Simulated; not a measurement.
# TiOs: response to strain, displacements and fields, part 2 of 3

The task, for TiOs: find the equilibrium cell, tighten the relaxation for response calculations, get the zone-centre modes and compute the elastic constants.

DFT LDA, scalar-relativistic, plane waves, PAW. The steps go on from the part before.

**4. The relaxation**

The input, input.yaml:

```yaml
crystal:
  lattice:
    - [3.0398976908, 0.0, 0.0]
    - [0.0, 3.0398976908, 0.0]
    - [0.0, 0.0, 3.0398976908]
  atoms:
    - { symbol: Ti, position: [0.5, 0.5, 0.5] }
    - { symbol: Os, position: [0.0, 0.0, 0.0] }
basis:
  ecutwfc: 420
kpoints:
  mp_grid: { grid: [14, 14, 14] }
hamiltonian:
  xc: lda
scf:
  occupations: { method: gaussian, width: 0.1 }
output:
  forces: true
  stress: true
  eigenvalues: true
relax:
  adjacent_minimum: "off"
  f_tol: 0.005
  max_steps: 80
  cell: { stress_tol: 0.05 }
```

Run with:

```
$ dft run input.yaml --threads 1 --pin off --max-ram 2560MiB --backend cpu --events-out ev --progress --plain --runs-dir out
```

The log of the run (excerpt; [...] marks lines left out):

```text
Warning: RAYON_NUM_THREADS=1 ignored (pool sized by the plan → 1); use --threads N
[...]
Pseudopotentials: kind: paw
Pseudopotential: Ti, paw, valence charge 12, recommended cutoff 420 eV (normal), Ti.paw
Pseudopotential: Os, paw, valence charge 16, recommended cutoff 420 eV (normal), Os.paw
Functional definition: SPW92
[...]
Crystal: 2 atoms, lattice volume = 28.092 Å³
Basis set: ecut = 420 eV, 515 PW (Γ)
[...]
--- Relaxed structure (1 steps of the walk, 1 accepted, 1 SCFs on fresh bases) ---
  F+E_penalty+E_count = -13570.24108658 eV   max|allowed force component| = 1.637e-29 eV/Å   (the final SCF, on the basis selected at the relaxed cell)
  cell:  # Å, volume = 28.0916 Å³
    - [3.0398976908, 0.0, 0.0]
    - [0.0, 3.0398976908, 0.0]
    - [0.0, 0.0, 3.0398976908]
  atoms:
    - { symbol: Ti, position: [0.5, 0.5, 0.5] }
    - { symbol: Os, position: [0.0, 0.0, 0.0] }
```

Wall time 7.5 s (1 thread of Arm Neoverse V2, shared host); peak memory 0.35 GiB.

Step by step:

```
step  E - E(step 1) (eV/cell)  largest force component (eV/Å)  pressure (GPa)  volume (Å³)
   1                   0.0000                          0.0000            0.03        28.09
   2                   0.0000                          0.0000            0.03        28.09
```

Step 1 is the start. Step 2 repeats the geometry before it on a plane-wave basis chosen anew for that cell, so its energy need not be comparable with the rows above.

|  | before | after | change |
| --- | --- | --- | --- |
| a (Å) | 3.040 | 3.040 | 0.0 % |
| b (Å) | 3.040 | 3.040 | 0.0 % |
| c (Å) | 3.040 | 3.040 | 0.0 % |
| volume (Å³/atom) | 14.05 | 14.05 | 0.0 % |
| shortest distance (Å) | 2.633 | 2.633 | 0.0 % |
| space group (0.01 Å) | Pm-3m | Pm-3m | same |

The run keeps the 48 symmetry operations of the start, so it could not have lowered the symmetry.

**5. Relaxing to 0.001 eV/Å, with the smearing for a metal**

Response functions are second derivatives at a minimum, so forces and stress are first brought close to zero on the mesh and occupations that the response runs use.

input.yaml: that of step 4 with these lines changed.

```diff
@@ -15,3 +15,3 @@
 scf:
-  occupations: { method: gaussian, width: 0.1 }
+  occupations: { method: fermi_dirac, width: 0.15 }
 output:
@@ -22,4 +22,4 @@
   adjacent_minimum: "off"
-  f_tol: 0.005
-  max_steps: 80
-  cell: { stress_tol: 0.05 }
+  f_tol: 0.001
+  max_steps: 60
+  cell: { stress_tol: 0.01 }
```

Run with:

```
$ dft run input.yaml --threads 1 --pin off --max-ram 2560MiB --backend cpu --events-out ev --progress --plain --runs-dir out
```

The log of the run (excerpt; [...] marks lines left out):

```text
Warning: RAYON_NUM_THREADS=1 ignored (pool sized by the plan → 1); use --threads N
[...]
Pseudopotentials: kind: paw
Pseudopotential: Ti, paw, valence charge 12, recommended cutoff 420 eV (normal), Ti.paw
Pseudopotential: Os, paw, valence charge 16, recommended cutoff 420 eV (normal), Os.paw
Functional definition: SPW92
[...]
Crystal: 2 atoms, lattice volume = 28.092 Å³
Basis set: ecut = 420 eV, 515 PW (Γ)
[...]
  F+E_penalty+E_count = -13570.25730209 eV   max|allowed force component| = 2.104e-29 eV/Å   (the final SCF, on the basis selected at the relaxed cell)
  cell:  # Å, volume = 28.0882 Å³
    - [3.039772928735788, 1.6049416203226965e-35, 0.0]
    - [1.6049416203226965e-35, 3.039772928735788, 0.0]
    - [0.0, 0.0, 3.039772928735788]
  atoms:
    - { symbol: Ti, position: [0.49999999999999994, 0.49999999999999994, 0.49999999999999994] }
    - { symbol: Os, position: [-2.4609019776798235e-47, 1.8006599836681632e-48, 0.0] }
```

Wall time 15 s (1 thread of Arm Neoverse V2, shared host); peak memory 0.35 GiB.

Step by step:

| step | energy from step 1 (eV/cell) | largest force component (eV/Å) | pressure (GPa) | volume (Å³) |
| --- | --- | --- | --- | --- |
| 1 | 0.0000 | 0.0000 | -0.03 | 28.09 |
| 2 | 0.0000 | 0.0000 | 0.04 | 28.08 |
| 3 | 0.0000 | 0.0000 | 0.00 | 28.09 |
| 4 | 0.0000 | 0.0000 | 0.00 | 28.09 |

Step 1 is the start. Step 4 repeats the geometry before it on a plane-wave basis chosen anew for that cell, so its energy need not be comparable with the rows above. Step 2 was tried and not accepted.

|  | before | after | change |
| --- | --- | --- | --- |
| a (Å) | 3.040 | 3.040 | 0.0 % |
| b (Å) | 3.040 | 3.040 | 0.0 % |
| c (Å) | 3.040 | 3.040 | 0.0 % |
| volume (Å³/atom) | 14.05 | 14.04 | 0.0 % |
| shortest distance (Å) | 2.633 | 2.633 | 0.0 % |
| space group (0.01 Å) | Pm-3m | Pm-3m | same |

The run keeps the 48 symmetry operations of the start, so it could not have lowered the symmetry.

**6. Zone-centre modes**

The input, input.yaml:

```yaml
crystal:
  lattice:
    - [3.0397729287, 0.0, 0.0]
    - [0.0, 3.0397729287, 0.0]
    - [0.0, 0.0, 3.0397729287]
  atoms:
    - { symbol: Ti, position: [0.5, 0.5, 0.5] }
    - { symbol: Os, position: [0.0, 0.0, 0.0] }
basis:
  ecutwfc: 420
kpoints:
  mp_grid: { grid: [14, 14, 14] }
hamiltonian:
  xc: lda
scf:
  occupations: { method: fermi_dirac, width: 0.15 }
output:
  eigenvalues: true
phonons:
  method: dfpt
  eigenvectors: true
```

Run with:

```
$ dft run input.yaml --threads 1 --pin off --max-ram 2560MiB --backend cpu --events-out ev --progress --plain --runs-dir out
```

The log of the run (excerpt; [...] marks lines left out):

```text
Warning: RAYON_NUM_THREADS=1 ignored (pool sized by the plan → 1); use --threads N
[...]
Pseudopotentials: kind: paw
Pseudopotential: Ti, paw, valence charge 12, recommended cutoff 420 eV (normal), Ti.paw
Pseudopotential: Os, paw, valence charge 16, recommended cutoff 420 eV (normal), Os.paw
Functional definition: SPW92
[...]
Crystal: 2 atoms, lattice volume = 28.088 Å³
[...]
  k mesh reduced under 8 symmetry operations, with k and −k counted as one. Each operation leaves every solved perturbation unchanged. A smaller set is not used because it would not reduce the number of displacements times k-points to solve
  ASR residual: 4.146e-4 → 0.000e0 eV/Å²; symmetrization residual: 3.458e-6 eV/Å²
  ASR residual per site (eV/Å²): 4.15e-4 3.15e-4
  Γ frequencies (cm⁻¹): 0.00 0.00 0.00 235.68 235.68 235.68
  non-analytic LO–TO correction: not included (Born effective charges unavailable; polar crystals: no LO–TO splitting at Γ)
```

Run time: 42 s. Hardware: 1 thread of Arm Neoverse V2, shared host; peak memory 0.74 GiB.

Optical levels at the zone centre, without the three acoustic modes (i: imaginary):

```csv
cm⁻¹,THz,modes
236,7.07,3
```

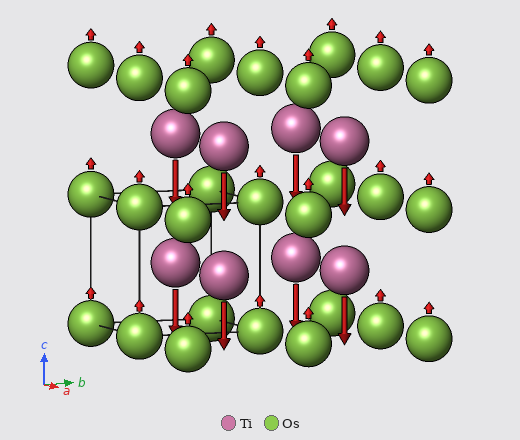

Displacements in the lowest optical mode (236 cm⁻¹), as red arrows in proportion to each atom's move. It is one member of a degenerate level, so its direction within the level is arbitrary.

[end of part 2 of 3]
